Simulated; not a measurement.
# Charge states of Ni_Al in Al₃GaN₄

Ni on an Al site (Ni_Al) in Al₃GaN₄ (Pm), in a supercell of 96 atoms. The energies are PBEsol results of an electronic-structure code. Formation energies are given with chemical potentials of the pure elements. For Al that is the Al-rich limit. Other conditions shift all charge states alike, by an amount that depends on the compounds of Ni too. Each straight piece belongs to one charge state, whose charge is the slope; dots mark the transition levels.

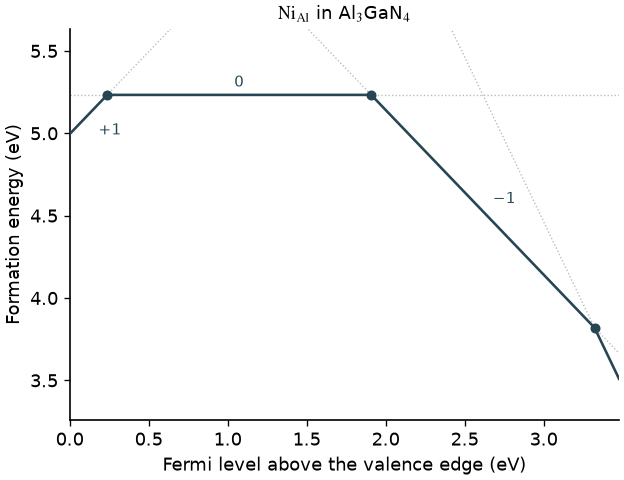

## Questions

1. Which charge state is the lowest with the Fermi level 0.7 eV above the valence edge, and what does the defect cost there?
2. Where is the level ε(+1/0)?

## Answers

1. 0, at 5.23 eV.
2. 0.24 eV above the valence edge, which is 3.24 eV below the conduction edge.

Levels within about 0.2 eV of a band edge can't be told from shallow ones in a cell of 96 atoms. Charge states from +1 to −2 were run. The corrections for finite cell size reach 0.71 eV. PBEsol gives a gap of 3.48 eV, probably less than the measured one, and it can misplace deep levels by an eV or more. Ni is taken from the pure element. If one of its compounds is more stable under these conditions, the defect costs more, by the same amount in every charge state. Whether Al₃GaN₄ takes this structure at room conditions isn't tested here.

Unless a measurement is named, the values are calculated.

Wall times in the study that this comes from, which may hold more runs than are used here, all on 4 threads of Intel Xeon 6975P-C (Granite Rapids), shared host:

| run | level | formula | atoms | charge | k-mesh | cutoff | runs | wall time |
| --- | --- | --- | --- | --- | --- | --- | --- | --- |
| relaxation of atoms | PBEsol, spin-polarised | Al35Ga12NiN48 | 96 | -2 to +1 | 1×1×1 | 420 eV | 6 | 81 s to 4 min each |
| relaxation of atoms | PBEsol | Al35Ga12NiN48 | 96 | -1 to +1 | 1×1×1 | 420 eV | 2 | 85 to 89 s each |
| relaxation of atoms | PBEsol | Al3GaN4 | 48 | 0 | 2×1×1 | 420 eV | 1 | 7.1 s |
| SCF and bands | PBEsol | Al3GaN4 | 8 | 0 | 6×9×5 | 420 eV | 2 | 7.2 s each |
| SCF and fields at the nuclei, from a saved state | PBEsol, spin-polarised | Al35Ga12NiN48 | 96 | -2 to +1 | 2×2×2 | 420 eV | 6 | 1.7 to 2.5 min each |
| SCF, from a saved state | PBEsol, spin-polarised | Al35Ga12NiN48 | 96 | 0 | 2×2×2 | 420 eV | 6 | 3.1 to 20 min each |
| SCF, from a saved state | PBEsol | Al35Ga12NiN48 | 96 | -1 to +1 | 2×2×2 | 420 eV | 2 | 58 to 65 s each |
| SCF | PBEsol | Al3GaN4 | 48 | 0 | 4×2×2 | 420 eV | 1 | 9.9 s |
| place-levels (post-processing) | PBEsol | Al35Ga12NiN48 | 96 | 0 | – | – | 1 | 0.8 s |

Each time is that of one step. Some steps read the files of earlier runs, which need not all be listed here.
